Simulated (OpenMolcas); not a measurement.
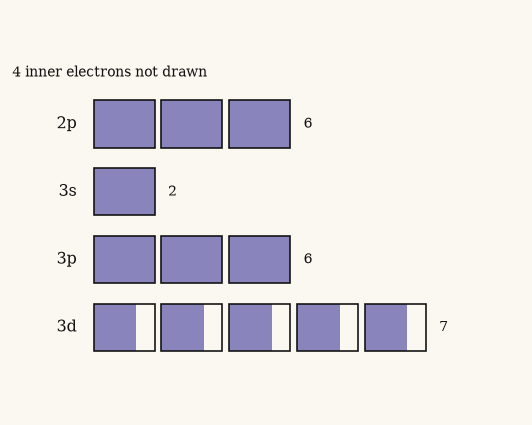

The outer shells of the leading configuration of the lowest level: a box for each of the 2l + 1 orbitals, shaded by the share of the shell that is filled, with the electron count at the right.

Run report: Ni³⁺, multiconfigurational calculation (part 1 of 2)

System: Ni³⁺, among 5 point charges of −2.6 e at 1.93 Å, trigonal bipyramid (D3h), axial distortion 1.04, whose field is part of the energies.
Method: state-averaged CASSCF, active space 7 electrons in the shell 3d, basis ANO-RCC-VTZP, DKH2 scalar Hamiltonian, spin-orbit coupling by RASSI with atomic mean-field integrals (OpenMolcas).

**Input**
```
&GATEWAY
Coord
1

Ni 0.0 0.0 0.0
Basis=ANO-RCC-VTZP
Group=NoSym
NoMove
AngMom=0.0 0.0 0.0
AMFI
XField
5 Angstrom 0
1.930000 0.000000 0.000000 -2.600000
-0.965000 1.671429 0.000000 -2.600000
-0.965000 -1.671429 0.000000 -2.600000
0.000000 0.000000 2.007200 -2.600000
0.000000 0.000000 -2.007200 -2.600000
&SEWARD
&RASSCF
FileOrb=start.orb
Symmetry=1
Spin=4
nActEl=7 0 0
Inactive=9
Ras2=5
CIRoot=10 10 1
SDav=10
CIMx=300
Iter=120 100
PrWF=0.3
OrbListing=Nothing
MaxOrb=0
>>> COPY $Project.JobIph JOB001
&RASSCF
FileOrb=start.orb
Symmetry=1
Spin=2
nActEl=7 0 0
Inactive=9
Ras2=5
CIRoot=40 40 1
SDav=40
CIMx=300
Iter=120 100
PrWF=0.3
OrbListing=Nothing
MaxOrb=0
>>> COPY $Project.JobIph JOB002
&RASSI
NrOfJobIphs=2 10 40
1 2 3 4 5 6 7 8 9 10
1 2 3 4 5 6 7 8 9 10 11 12 13 14 15 16 17 18 19 20 21 22 23 24 25 26 27
28 29 30 31 32 33 34 35 36 37 38 39 40
IphNames
JOB001
JOB002
EJob
SpinOrbit
DIPRint=1.0
SOCoupling=1000.0
Subsets=2
Property=9
'ANGMOM' 1 'ANGMOM' 2 'ANGMOM' 3 'MLTPL  1' 1 'MLTPL  1' 2 'MLTPL  1' 3
'AMFI' 1 'AMFI' 2 'AMFI' 3
SOProperty=3
'ANGMOM' 1 'ANGMOM' 2 'ANGMOM' 3
```

The file start.orb holds starting orbitals from an earlier step. A driver script formed the levels outside the program, from RASSI's spin-orbit matrix and the active-space energies, averaged over the components of each term or state.

Hardware: 1 thread of Arm Neoverse V1, 24 GiB of memory available, shared host.

Run as:
```bash
OMP_NUM_THREADS=1 MOLCAS_MEM=1689 MOLCAS_PROJECT=a pymolcas a.inp > a.log  # once for each step of the input, in one work folder
```

**The program's output (extracts)**
```
--- SEWARD ---
Basis set label: NI.ANO-RCC...6S5P3D2F1G.

      Electronic valence basis set:
      ------------------
      Associated Effective Charge  28.000000 au
      Associated Actual Charge     28.000000 au
      Nuclear Model: Point charge

      Shell  nPrim  nBasis  Cartesian Spherical Contaminant
         s      21       6        X
         p      15       5        X
         d      10       3                 X
         f       6       2                 X
         g       4       1                 X
                  Relativistic Douglas-Kroll-Hess integrals:
                    - DKH order of Hamiltonian: 2
                    - DKH order of Properties : 0
                  Atomic mean-field integrals
--- RASSCF ---
Wave function specifications:
      -----------------------------

      Number of closed shell electrons          18
      Number of electrons in active shells       7
      Max number of holes in RAS1 space          0
      Max nr of electrons in RAS3 space          0
      Number of inactive orbitals                9
      Number of active orbitals                  5
      Number of secondary orbitals              45
      Spin quantum number                      1.5
      State symmetry                             1
Orbital specifications:
      -----------------------

      Symmetry species                           1
                                                 a
      Frozen orbitals                            0
      Inactive orbitals                          9
      Active orbitals                            5
      RAS1 orbitals                              0
      RAS2 orbitals                              5
      RAS3 orbitals                              0
      Secondary orbitals                        45
      Deleted orbitals                           0
      Number of basis functions                 59
      Number of CSFs                            10
      Number of root(s) required                10
      Iter CI   SX   CI       RASSCF       Energy    max ROT     max BLB   max BLB  Level Ln srch  Step   QN
          iter iter root      energy       change     param      element    value   shift minimum  type update
 Nr of preliminary CI iterations:   1
      Total energies have been shifted. Add                -1000.00 au
        1   1   12    0  -527.06465451    0.00E+00  -1.75E-01*  12  29 1  6.77E-01*  0.00   0.00    SX    NO
        2   1   14    0  -527.42241831   -3.58E-01*  4.40E-02    7  21 1  4.08E-01*  0.48   0.00    SX    NO
        3   1   14    0  -527.49469448   -7.23E-02* -3.57E-02    9  23 1 -1.73E-01*  0.21   0.00    SX    NO
        4   1   13    0  -527.50879182   -1.41E-02*  1.98E-02    7  21 1  1.14E-01*  0.36   0.00    SX    NO
        5   1   13    0  -527.51458945   -5.80E-03*  7.22E-03    9  23 1 -6.52E-02*  0.27   0.64    QN   YES
        6   1   10    0  -527.51746015   -2.87E-03*  1.40E-03    9  23 1 -1.30E-03*  0.30   1.02    QN   YES
        7   1    9    0  -527.51746313   -2.98E-06*  6.40E-04   12  16 1 -3.61E-04*  0.30   1.46    LS   YES
        8   1    8    0  -527.51746345   -3.26E-07* -6.81E-04    8  22 1  4.78E-04*  0.30   1.00    QN   YES
        9   1    8    0  -527.51746380   -3.43E-07* -3.29E-04    8  22 1  1.43E-04*  0.30   1.48    LS   YES
       10   1    7    0  -527.51746384   -4.08E-08*  1.14E-04   10  19 1  6.91E-05   0.30   1.00    QN   YES
       11   1    7    0  -527.51746385   -1.60E-08*  7.90E-05   10  19 1  2.79E-05   0.30   1.65    QN   YES
       12   1    4    0  -527.51746386   -3.17E-09  -9.90E-07   11  28 1 -1.73E-06   0.30   1.01    QN   YES
      Convergence after 12 iterations
       13   1    4    0  -527.51746386   -9.09E-12  -9.90E-07   11  28 1 -4.11E-07   0.30   1.01    QN   YES
      Natural orbitals and occupation numbers for root  1
      sym 1:   1.000000   1.500000   1.500000   1.500000   1.500000
      Natural orbitals and occupation numbers for root  2
      sym 1:   1.000000   1.500000   1.500000   1.500000   1.500000
      Natural orbitals and occupation numbers for root  3
      sym 1:   1.000000   1.793805   1.206195   1.793805   1.206195
::    RASSCF root number  1 Total energy:  -1527.55284658
::    RASSCF root number  2 Total energy:  -1527.55282729
::    RASSCF root number  3 Total energy:  -1527.55237994
::    RASSCF root number  4 Total energy:  -1527.54722814
::    RASSCF root number  5 Total energy:  -1527.54722814
::    RASSCF root number  6 Total energy:  -1527.53807610
::    RASSCF root number  7 Total energy:  -1527.53807610
::    RASSCF root number  8 Total energy:  -1527.45606473
::    RASSCF root number  9 Total energy:  -1527.44495578
::    RASSCF root number 10 Total energy:  -1527.44495578
--- RASSCF ---
Wave function specifications:
      -----------------------------

      Number of closed shell electrons          18
      Number of electrons in active shells       7
      Max number of holes in RAS1 space          0
      Max nr of electrons in RAS3 space          0
      Number of inactive orbitals                9
      Number of active orbitals                  5
      Number of secondary orbitals              45
      Spin quantum number                      0.5
      State symmetry                             1
Orbital specifications:
      -----------------------

      Symmetry species                           1
                                                 a
      Frozen orbitals                            0
      Inactive orbitals                          9
      Active orbitals                            5
      RAS1 orbitals                              0
      RAS2 orbitals                              5
      RAS3 orbitals                              0
      Secondary orbitals                        45
      Deleted orbitals                           0
      Number of basis functions                 59
      Number of CSFs                            40
      Number of root(s) required                40
      Iter CI   SX   CI       RASSCF       Energy    max ROT     max BLB   max BLB  Level Ln srch  Step   QN
          iter iter root      energy       change     param      element    value   shift minimum  type update
 Nr of preliminary CI iterations:   1
      Total energies have been shifted. Add                -1000.00 au
        1   1   11    0  -527.37539974    0.00E+00   4.26E-03   14  31 1 -1.26E-02*  0.30   0.00    SX    NO
        2   1   11    0  -527.37571720   -3.17E-04* -8.39E-04    8  22 1 -1.17E-02*  0.29   0.00    SX    NO
        3   1   10    0  -527.37575832   -4.11E-05* -8.48E-04    8  22 1  4.57E-03*  0.29   0.00    SX    NO
        4   1   10    0  -527.37577103   -1.27E-05* -4.52E-04    9  23 1 -3.40E-03*  0.29   0.00    SX    NO
        5   1   10    0  -527.37577569   -4.67E-06*  1.87E-04    7  21 1  1.96E-03*  0.29   0.62    QN   YES
        6   1    7    0  -527.37577849   -2.80E-06* -1.94E-04   10  16 1  7.11E-05   0.29   1.02    QN   YES
        7   1    7    0  -527.37577854   -4.59E-08* -2.91E-04   10  16 1  4.80E-05   0.29   2.50    LS   YES
        8   1    7    0  -527.37577857   -3.39E-08*  1.24E-04    9  23 1 -3.50E-05   0.29   1.31    QN   YES
        9   1    7    0  -527.37577858   -6.24E-09  -8.00E-06   14  18 1 -5.24E-06   0.29   1.10    QN   YES
      Convergence after  9 iterations
       10   1    7    0  -527.37577858   -1.70E-10  -8.00E-06    9  23 1  2.08E-06   0.29   1.10    QN   YES
      Natural orbitals and occupation numbers for root  1
      sym 1:   0.696017   1.716606   1.236363   1.713892   1.637122
      Natural orbitals and occupation numbers for root  2
      sym 1:   0.696013   1.713892   1.637116   1.716606   1.236373
      Natural orbitals and occupation numbers for root  3
      sym 1:   1.148928   1.526090   1.486295   1.374638   1.464049
::    RASSCF root number  1 Total energy:  -1527.45320325
::    RASSCF root number  2 Total energy:  -1527.45320325
::    RASSCF root number  3 Total energy:  -1527.44976196
::    RASSCF root number  4 Total energy:  -1527.44976196
::    RASSCF root number  5 Total energy:  -1527.44939313
::    RASSCF root number  6 Total energy:  -1527.44929004
::    RASSCF root number  7 Total energy:  -1527.44873836
::    RASSCF root number  8 Total energy:  -1527.44647940
::    RASSCF root number  9 Total energy:  -1527.44647940
::    RASSCF root number 10 Total energy:  -1527.42262951
::    RASSCF root number 11 Total energy:  -1527.42262951
::    RASSCF root number 12 Total energy:  -1527.42093960
::    RASSCF root number 13 Total energy:  -1527.41838245
::    RASSCF root number 14 Total energy:  -1527.41833494
::    RASSCF root number 15 Total energy:  -1527.41725347
::    RASSCF root number 16 Total energy:  -1527.41725347
::    RASSCF root number 17 Total energy:  -1527.41378286
::    RASSCF root number 18 Total energy:  -1527.41378286
::    RASSCF root number 19 Total energy:  -1527.41219352
::    RASSCF root number 20 Total energy:  -1527.41219352
::    RASSCF root number 21 Total energy:  -1527.41073918
::    RASSCF root number 22 Total energy:  -1527.40581218
::    RASSCF root number 23 Total energy:  -1527.40581218
::    RASSCF root number 24 Total energy:  -1527.40446388
::    RASSCF root number 25 Total energy:  -1527.40446388
::    RASSCF root number 26 Total energy:  -1527.40269073
::    RASSCF root number 27 Total energy:  -1527.40078258
::    RASSCF root number 28 Total energy:  -1527.40078258
::    RASSCF root number 29 Total energy:  -1527.32058482
::    RASSCF root number 30 Total energy:  -1527.31956482
```

(Continued in part 2.) Outcome of the run: converged.

Cost: the OpenMolcas run behind this took 12 s of wall time on one thread of Arm Neoverse V1. The machine was shared, so the time is rough.
